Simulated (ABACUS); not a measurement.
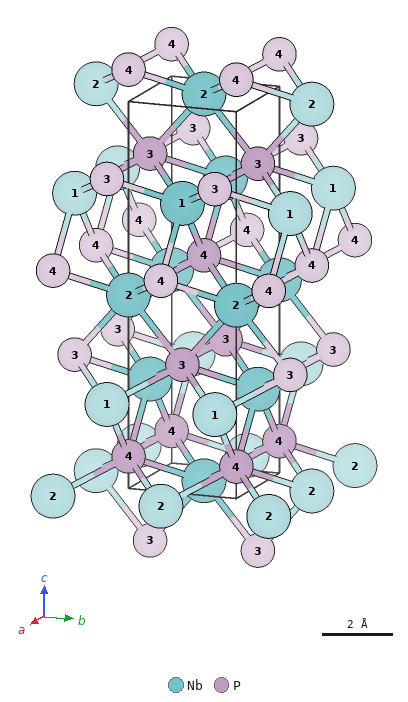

The input geometry (ball-and-stick view of the cell 2 times as large as that of the calculation, set on its symmetry axes, seen slightly off an axis; neighbours outside the cell are drawn fainter; atoms are numbered from 1 in the order of the input). An atom can appear more than once, as a periodic image.

Band-structure run, with input and output: NbP (part 1 of 2)

- system: NbP (4 atoms in the cell)
- method: Kohn-Sham DFT of a periodic cell, PBE, SPMS ONCV 1.0 PBE, no spin polarisation (ABACUS 3.10.1)

The structure derives from a Materials Project entry.

### Input
```python
"""ABACUS run from a structure file: ASE reads it, the script writes STRU, KPT and INPUT."""
import re
import subprocess
from ase.io import read
from ase.units import Bohr

atoms = read("POSCAR")
atoms = atoms[(-atoms.numbers).argsort(kind="stable")]  # ABACUS lists atoms element by element
pseudo = {'Nb': '41_Nb_13_1.5_1.7_pbe_n_v1.0.upf', 'P': '15_P_5_1.8_1.9_pbe_n_v1.0.upf'}
orbital = {'Nb': 'Nb_confined-atom_7au_4s3p3d1f.orb', 'P': 'P_confined-atom_7au_3s3p2d1f.orb'}
magmoms = None
kmesh = [10, 10, 10]
params = {
    'suffix': 'NbP',
    'calculation': 'scf',
    'basis_type': 'lcao',
    'pseudo_dir': './',
    'orbital_dir': './',
    'symmetry': 1,
    'dft_functional': 'pbe',
    'ecutwfc': 100,
    'pseudo_rcut': 7,
    'nspin': 1,
    'nbands': 28,
    'ks_solver': 'genelpa',
    'smearing_method': 'fd',
    'smearing_sigma': 0.00367493,
    'scf_thr': 1e-07,
    'scf_nmax': 100,
    'mixing_type': 'broyden',
    'mixing_beta': 0.7,
    'cal_force': 1,
    'cal_stress': 1,
    'out_mul': 1,
    'out_chg': 1,
}

symbols = atoms.get_chemical_symbols()
elements = list(dict.fromkeys(symbols))
lines = ["ATOMIC_SPECIES"] + [f"{e} {atoms.get_masses()[symbols.index(e)]:.4f} {pseudo[e]}" for e in elements]
if orbital:
    lines += ["", "NUMERICAL_ORBITAL"] + [orbital[e] for e in elements]
lines += ["", "LATTICE_CONSTANT", f"{1 / Bohr:.10f}", "", "LATTICE_VECTORS"]
lines += [" ".join(f"{x:.10f}" for x in v) for v in atoms.cell]
lines += ["", "ATOMIC_POSITIONS", "Direct"]
for e in elements:
    lines += ["", e, "0.0", str(symbols.count(e))]
    for i, p in enumerate(atoms.get_scaled_positions(wrap=False)):
        if symbols[i] == e:
            mag = "" if magmoms is None else " mag " + " ".join(str(x) for x in (magmoms[i] if isinstance(magmoms[i], list) else [magmoms[i]]))
            lines.append(" ".join(f"{x:.10f}" for x in p) + " 1 1 1" + mag)
open("STRU", "w").write("\n".join(lines) + "\n")
open("KPT", "w").write("K_POINTS\n0\nGamma\n%d %d %d 0 0 0\n" % tuple(kmesh))
open("INPUT", "w").write("INPUT_PARAMETERS\n" + "".join(f"{k:<20s}{v}\n" for k, v in params.items()))

done = subprocess.run(['mpirun', '-np', '4', 'abacus'])
if done.returncode:
    raise SystemExit(done.returncode)
log = open("OUT.NbP/running_scf.log").read()
print("final energy (eV):", re.findall(r"FINAL_ETOT_IS (\S+)", log))
```

### File POSCAR
```
NbP
1.0
   -1.6749232544      1.6749232544      5.7401081759
    1.6749232544     -1.6749232544      5.7401081759
    1.6749232544      1.6749232544     -5.7401081759
Nb P
2 2
Direct
    0.2498808000      0.7498808000      0.5000000000
    0.4998808000      0.4998808000      0.0000000000
    0.8327477700      0.3327477700      0.5000000000
    0.0827477700      0.0827477700      0.0000000000
```

### File INPUT
```
INPUT_PARAMETERS
suffix              NbP
calculation         scf
basis_type          lcao
pseudo_dir          ./
orbital_dir         ./
symmetry            1
dft_functional      pbe
ecutwfc             100
pseudo_rcut         7
nspin               1
nbands              28
ks_solver           genelpa
smearing_method     fd
smearing_sigma      0.00367493
scf_thr             1e-07
scf_nmax            100
mixing_type         broyden
mixing_beta         0.7
cal_force           1
cal_stress          1
out_mul             1
out_chg             1
```

### File STRU
```
ATOMIC_SPECIES
Nb 92.9064 41_Nb_13_1.5_1.7_pbe_n_v1.0.upf
P 30.9738 15_P_5_1.8_1.9_pbe_n_v1.0.upf

NUMERICAL_ORBITAL
Nb_confined-atom_7au_4s3p3d1f.orb
P_confined-atom_7au_3s3p2d1f.orb

LATTICE_CONSTANT
1.8897261258

LATTICE_VECTORS
-1.6749232544 1.6749232544 5.7401081759
1.6749232544 -1.6749232544 5.7401081759
1.6749232544 1.6749232544 -5.7401081759

ATOMIC_POSITIONS
Direct

Nb
0.0
2
0.2498808000 0.7498808000 0.5000000000 1 1 1
0.4998808000 0.4998808000 -0.0000000000 1 1 1

P
0.0
2
0.8327477700 0.3327477700 0.5000000000 1 1 1
0.0827477700 0.0827477700 -0.0000000000 1 1 1
```

### File KPT
```
K_POINTS
0
Gamma
10 10 10 0 0 0
```

Command:
```bash
OMP_NUM_THREADS=1 python run_abacus.py > log
```

### What the program printed
```
ABACUS v3.10.1

               Atomic-orbital Based Ab-initio Computation at UStc

 ------------------------------------------------------------------------------------

 READING GENERAL INFORMATION
                           global_out_dir = OUT.NbP/
                           global_in_card = INPUT
                               pseudo_dir = ./
                              orbital_dir = ./
                                    DSIZE = 4
                                    GSIZE = 1

 READING UNITCELL INFORMATION
                                    ntype = 2
                  lattice constant (Bohr) = 1.88973
              lattice constant (Angstrom) = 1

 READING ATOM TYPE 1
                               atom label = Nb
                      L=0, number of zeta = 4
                      L=1, number of zeta = 3
                      L=2, number of zeta = 3
                      L=3, number of zeta = 1
             number of atom for this type = 2

 READING ATOM TYPE 2
                               atom label = P
                      L=0, number of zeta = 3
                      L=1, number of zeta = 3
                      L=2, number of zeta = 2
                      L=3, number of zeta = 1
             number of atom for this type = 2

                        TOTAL ATOM NUMBER = 4
DIRECT COORDINATES
    atom                   x                   y                   z     mag                  vx                  vy                  vz
taud_Nb1            0.2498808000        0.7498808000        0.5000000000  0.0000        0.0000000000        0.0000000000        0.0000000000
taud_Nb2            0.4998808000        0.4998808000        0.0000000000  0.0000        0.0000000000        0.0000000000        0.0000000000
taud_P1            0.8327477700        0.3327477700        0.5000000000  0.0000        0.0000000000        0.0000000000        0.0000000000
taud_P2            0.0827477700        0.0827477700        0.0000000000  0.0000        0.0000000000        0.0000000000        0.0000000000

                          Volume (Bohr^3) = 434.677
                             Volume (A^3) = 64.4124

 Lattice vectors: (Cartesian coordinate: in unit of a_0)
             -1.67492            +1.67492            +5.74011
             +1.67492            -1.67492            +5.74011
             +1.67492            +1.67492            -5.74011
 Reciprocal vectors: (Cartesian coordinate: in unit of 2 pi/a_0)
                   +0           +0.298521          +0.0871064
            +0.298521                  +0          +0.0871064
            +0.298521           +0.298521                  +0
 The esolver type has been set to : ksdft_lcao

                PAO radial cut off (Bohr) = 7

 Read in pseudopotential file is 41_Nb_13_1.5_1.7_pbe_n_v1.0.upf
                     pseudopotential type = NC
          exchange-correlation functional = PBE
                 nonlocal core correction = 1
                        valence electrons = 13
                                     lmax = 2
                           number of zeta = 4
                     number of projectors = 6
                           L of projector = 0
                           L of projector = 0
                           L of projector = 1
                           L of projector = 1
                           L of projector = 2
                           L of projector = 2
                PAO radial cut off (Bohr) = 7

 Read in pseudopotential file is 15_P_5_1.8_1.9_pbe_n_v1.0.upf
                     pseudopotential type = NC
          exchange-correlation functional = PBE
                 nonlocal core correction = 1
                        valence electrons = 5
                                     lmax = 2
                           number of zeta = 2
                     number of projectors = 6
                           L of projector = 0
                           L of projector = 0
                           L of projector = 1
                           L of projector = 1
                           L of projector = 2
                           L of projector = 2
     initial pseudo atomic orbital number = 28

 SETUP THE ELECTRONS NUMBER
            electron number of element Nb = 13
      total electron number of element Nb = 26
             electron number of element P = 5
       total electron number of element P = 10
            AUTOSET number of electrons:  = 36
                           occupied bands = 18
                                   NLOCAL = 128
                                   NBANDS = 28
                                   NBANDS = 28
                                   NLOCAL = 128

%%%%%%%%%%%%%%%%%%%%%%%%%%%%%%%%%%%%%%%%%%%%%%%%%%%%%%%%%%%%%%%%%%%%%%%%%%%%%%%%%%%%%%%%%%%%%%%%%%%%%%%%%%
 Warning: the number of valence electrons in pseudopotential > 5 for Nb: [Kr] 4d4 5s1
 Pseudopotentials with additional electrons can yield (more) accurate outcomes, but may be less efficient.
 If you're confident that your chosen pseudopotential is appropriate, you can safely ignore this warning.
%%%%%%%%%%%%%%%%%%%%%%%%%%%%%%%%%%%%%%%%%%%%%%%%%%%%%%%%%%%%%%%%%%%%%%%%%%%%%%%%%%%%%%%%%%%%%%%%%%%%%%%%%%

 SETUP THE PLANE WAVE BASIS
 energy cutoff for charge/potential (unit:Ry) = 400
            fft grid for charge/potential = [ 75, 75, 75 ]
                        fft grid division = [ 5, 5, 5 ]
        big fft grid for charge/potential = [ 15, 15, 15 ]
                                     nbxx = 900
                                     nrxx = 112500

 SETUP PLANE WAVES FOR CHARGE/POTENTIAL
                    number of plane waves = 58605
                         number of sticks = 3093

 PARALLEL PW FOR CHARGE/POTENTIAL
     PROC   COLUMNS(POT)             PW
        1            773          14651
        2            773          14651
        3            774          14652
        4            773          14651
 --------------- sum -------------------
        4           3093          58605
                            number of |g| = 3202
                                  max |g| = 36.1644
                                  min |g| = 0.0303501

----------- Double Check Mixing Parameters Begin ------------
mixing_type: broyden
mixing_beta: 0.7
mixing_gg0: 1
mixing_gg0_min: 0.1
mixing_ndim: 8
----------- Double Check Mixing Parameters End ------------

 LATTICE VECTORS: (CARTESIAN COORDINATE: IN UNIT OF A0)
             -1.67492            +1.67492            +5.74011
             +1.67492            -1.67492            +5.74011
             +1.67492            +1.67492            -5.74011
                       right hand lattice = 1
                                   NORM_A = 6.20964
                                   NORM_B = 6.20964
                                   NORM_C = 6.20964
                           ALPHA (DEGREE) = 148.704
                           BETA  (DEGREE) = 148.704
                           GAMMA (DEGREE) = 44.8477

 The lattice vectors have been changed (STRU_SIMPLE.cif)

(for optimal symmetric configuration:)
                             BRAVAIS TYPE = 6
                     BRAVAIS LATTICE NAME = 06. Tetrogonal I (body-centered)
                                    ibrav = 6
                                    IBRAV = 6
                                  BRAVAIS = BODY CENTERED TETROGONAL CELL
                       LATTICE CONSTANT A = 3.34985
                                C/A RATIO = 3.42709
Original cell was already a primitive cell.
                        ROTATION MATRICES = 16
              PURE POINT GROUP OPERATIONS = 4
                   SPACE GROUP OPERATIONS = 8
                                       C2 = 1
                                       C3 = 0
                                       C4 = 0
                                       C6 = 0
                                       S1 = 2
                                       S3 = 0
                                       S4 = 0
                                       S6 = 0
                              POINT GROUP = C_2v
                                       C2 = 1
                                       C3 = 0
                                       C4 = 2
                                       C6 = 0
                                       S1 = 4
                                       S3 = 0
                                       S4 = 0
                                       S6 = 0
               POINT GROUP IN SPACE GROUP = C_4v

 SETUP K-POINTS
                                    nspin = 1
                   Input type of k points = Monkhorst-Pack(Gamma)
                                   nkstot = 1000
                       right hand lattice = 1
(for reciprocal lattice: )
                             BRAVAIS TYPE = 6
                     BRAVAIS LATTICE NAME = 06. Tetrogonal I (body-centered)
                                    ibrav = 6
                       right hand lattice = 1
(for k-lattice: )
                             BRAVAIS TYPE = 6
                     BRAVAIS LATTICE NAME = 06. Tetrogonal I (body-centered)
                                    ibrav = 6
                       right hand lattice = 1
                        ROTATION MATRICES = 16
                               nkstot_ibz = 102
K-POINTS REDUCTION ACCORDING TO SYMMETRY
     IBZ    DIRECT_X    DIRECT_Y    DIRECT_Z  WEIGHT  ibz2bz
       1  0.00000000  0.00000000  0.00000000  0.0010       0
       2 -0.10000000  0.00000000  0.10000000  0.0080       1
       3 -0.20000000  0.00000000  0.20000000  0.0080       2
       4 -0.30000000  0.00000000  0.30000000  0.0080       3
       5 -0.40000000  0.00000000  0.40000000  0.0080       4
       6  0.50000000  0.00000000  0.50000000  0.0040       5
       7  0.10000000  0.10000000 -0.20000000  0.0080      11
       8 -0.10000000 -0.20000000  0.30000000  0.0160      12
       9 -0.10000000 -0.30000000  0.40000000  0.0160      13
      10  0.40000000  0.10000000  0.50000000  0.0160      14
      11  0.50000000  0.10000000  0.40000000  0.0160      15
      12 -0.40000000  0.10000000  0.30000000  0.0160      16
      13 -0.10000000  0.30000000 -0.20000000  0.0160      17
      14 -0.20000000  0.10000000  0.10000000  0.0160      18
      15 -0.10000000  0.10000000  0.00000000  0.0040      19
      16 -0.20000000 -0.20000000  0.40000000  0.0080      22
      17  0.30000000  0.20000000  0.50000000  0.0160      23
      18  0.40000000  0.20000000  0.40000000  0.0160      24
      19  0.50000000  0.20000000  0.30000000  0.0160      25
      20 -0.20000000  0.40000000 -0.20000000  0.0160      26
      21 -0.20000000  0.30000000 -0.10000000  0.0160      27
      22 -0.20000000  0.20000000  0.00000000  0.0040      28
      23  0.30000000  0.30000000  0.40000000  0.0080      33
      24  0.40000000  0.30000000  0.30000000  0.0160      34
      25  0.50000000  0.30000000  0.20000000  0.0160      35
      26 -0.40000000  0.30000000  0.10000000  0.0160      36
      27 -0.30000000  0.30000000  0.00000000  0.0040      37
      28  0.40000000  0.40000000  0.20000000  0.0080      44
      29  0.50000000  0.40000000  0.10000000  0.0160      45
      30 -0.40000000  0.40000000  0.00000000  0.0040      46
[... 72 further k points ...]

                               nkstot now = 102
[... K-POINTS DIRECT COORDINATES: 102 rows ...]

           k-point number in this process = 102
       minimum distributed K point number = 102
[... stars of the k points ...]

[... K-POINTS CARTESIAN COORDINATES: 102 rows ...]

[... K-POINTS DIRECT COORDINATES: 102 rows ...]

 SETUP PLANE WAVES FOR WAVE FUNCTIONS
     energy cutoff for wavefunc (unit:Ry) = 100
              fft grid for wave functions = [ 75, 75, 75 ]
                    number of plane waves = 10995
                         number of sticks = 1019

 PARALLEL PW FOR WAVE FUNCTIONS
     PROC   COLUMNS(POT)             PW
        1            255           2749
        2            255           2749
        3            255           2749
        4            254           2748
 --------------- sum -------------------
        4           1019          10995

 SET NONLOCAL PSEUDOPOTENTIAL PROJECTORS
 SET NONLOCAL PSEUDOPOTENTIAL PROJECTORS
 max number of nonlocal projetors among all species is 6

 -------------------------------------------
 SELF-CONSISTENT
 -------------------------------------------

 SETUP SEARCHING RADIUS FOR PROGRAM TO SEARCH ADJACENT ATOMS
                  longest orb rcut (Bohr) = 7
   longest nonlocal projector rcut (Bohr) = 1.94
                     search radius (Bohr) = 17.9
              searching radius is (Bohr)) = 17.9
         searching radius unit is (Bohr)) = 1.89
                         PeriodicBoundary = 1
                        Radius(unit:lat0) = 9.46
                                   glayer = [ 4, 4, 5 ]
                             glayer_minus = [ 3, 3, 4 ]

Find the coordinate range of the input atom(unit:lat0).
                                  min_tau = [ -16.7, -16.7, -56.5 ]
                                  max_tau = [ 18.4, 18.4, 63.1 ]
                                BoxNumber = [ 7, 7, 9 ]

 SETUP EXTENDED REAL SPACE GRID FOR GRID INTEGRATION
                          real space grid = [ 75, 75, 75 ]
                 big cell numbers in grid = [ 15, 15, 15 ]
             meshcell numbers in big cell = [ 5, 5, 5 ]
                        extended fft grid = [ 18, 18, 24 ]
                dimension of extened grid = [ 52, 52, 64 ]
                            UnitCellTotal = 125
              Atom number in sub-FFT-grid = 4
    Local orbitals number in sub-FFT-grid = 128
                                ParaV.nnr = 139702
                                 init_chg = atomic

 LCAO ALGORITHM --------------- ION=   1  ELEC=   1--------------------------------

 Density error is 0.119101074537
----------------------------------------------------------
     Energy           Rydberg                 eV
```
